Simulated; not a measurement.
HfS2 (P-3m1): least direct gap against volume

The cell of HfS2 (P-3m1) is scaled evenly and the response computed anew at each volume, on one mesh. The atoms keep their fractional positions.

The structure is trigonal, space group P-3m1 (No. 164). Conventional cell: a = 3.640 Å, b = 3.640 Å, c = 6.056 Å, α = 90.00°, β = 90.00°, γ = 120.00°. Hf on site a has 6 S at 2.54 Å as nearest neighbours. S on site d has 3 Hf at 2.54 Å as nearest neighbours.

Method: LDA, independent particles, k-mesh 9×9×4 with interpolation inside its cells, Gaussian parameter 0.1 eV.

Launch of the response step: `dft run input.yaml --threads 4 --pin off --max-ram 8192MiB --backend cpu --events-out ev --progress --plain --runs-dir out`. The series took 10.9 min in all, on 4 threads of Intel(R) Xeon(R) Processor @ 2.50GHz (Skylake/Cascade Lake), with other jobs on the host.

```tsv
V/V₀	V (Å³, primitive cell)	least direct gap (eV)
0.94	65.30	1.7903
0.96	66.69	1.8050
0.98	68.08	1.8172
1.00	69.47	1.8270
1.02	70.86	1.8347
1.04	72.25	?
1.06	73.64	1.8441
```

For small changes the quantity should be close to linear in ln V.

Working, on the rows shown:

| x = ln(V/V₀) | y = least direct gap |
| --- | --- |
| -0.0618754 | 1.7903 |
| -0.040822 | 1.805 |
| -0.0202027 | 1.8172 |
| 0 | 1.827 |
| 0.0198026 | 1.8347 |
| 0.0582689 | 1.8441 |

Means: x̄ = -0.0074714, ȳ = 1.8197. Σ(x − x̄)(y − ȳ) = 0.004189, Σ(x − x̄)² = 0.009356. Slope = 0.004189 / 0.009356 = 0.4478; intercept = ȳ − slope · x̄ = 1.8231. The line misses the rows shown by up to 0.0051 eV, in a bent pattern, so a parabola y = c₀ + c₁x + c₂x² is fitted. The sums Σx = -0.04482857, Σx² = 0.0096905599, Σx³ = -0.00010756307, Σx⁴ = 2.9283113e-05, Σy = 10.9183, Σxy = -0.077386021 and Σx²y = 0.017584562 in the three normal equations give c₀ = 1.827, c₁ = 0.4384, c₂ = -2.501; the parabola misses the rows by at most 4.6e-05 eV.

Problem. Fill in the last column of the withheld row.

Solution. At x = 0.039221 the parabola gives y = 1.8404 eV. The run gave 1.8403 eV, so the interpolation is off by 7.8e-05 eV, 0.1 % of the range in the table.

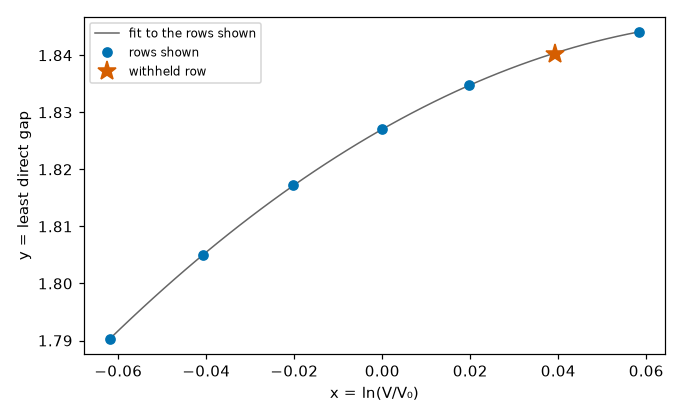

Between the rows on either side of x = 0 the slope is (1.8347 − 1.8172) / (0.019803 − (-0.020203)) = 0.4374. That is a volume deformation potential of 0.4 eV: the least direct gap on this mesh narrows by 4 meV for each per cent of compression. LDA gaps are as a rule too small. Spin-orbit coupling is left out.

[Logs are printed without paths, hosts, clocks, repeated set-up lines and the standing remarks that a program may print on its own settings, such as how far it seeks lower states.]
